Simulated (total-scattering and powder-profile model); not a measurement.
# Pair distribution function of FeS₂

Marcasite (FeS₂) in the orthorhombic space group Pnnm, a = 4.440 Å, b = 5.390 Å and c = 3.370 Å. G(r) = 4πr(ρ(r) − ρ₀) was simulated for X-rays from the atoms' positions and thermal motion, cut at Q = 30 Å⁻¹ as a measurement would be.

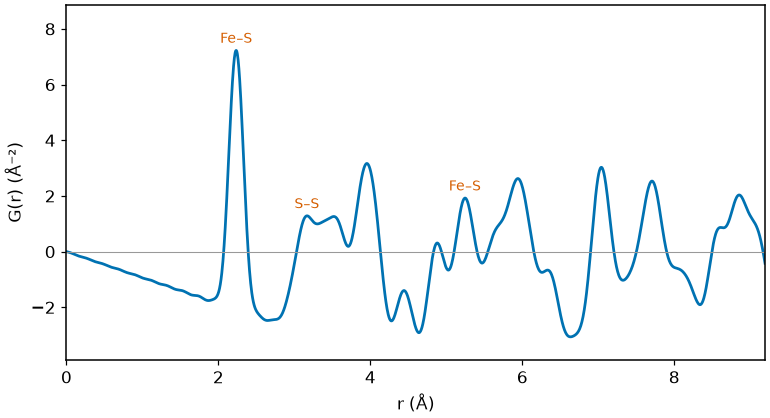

Fe–S pairs make the first peak, at 2.23 Å. In the structure Fe has six S neighbours at 2.21 to 2.24 Å. S–S pairs at 2.25 Å lie under the same peak or beside it. Next come S–S pairs at 2.96 Å. Below the first distance there are no pairs, so G(r) falls along −4πρ₀r, here with ρ₀ = 0.074 atoms/Å³; the ripples on that line and between the peaks come from the cut at Q = 30 Å⁻¹. With X-rays a pair counts by the product of its electrons: Fe–Fe weighs 2.6 times as much as S–S.

| pair | distance (Å) | neighbours per first atom |
| --- | --- | --- |
| Fe–S | 2.21 to 2.24 | 6 |
| S–S | 2.25 | 1 |
| S–S | 2.96 | 1 |
| S–S | 3.10 to 3.21 | 8 |
| Fe–Fe | 3.37 | 2 |
| S–S | 3.37 | 2 |
| Fe–S | 3.49 to 3.61 | 6 |
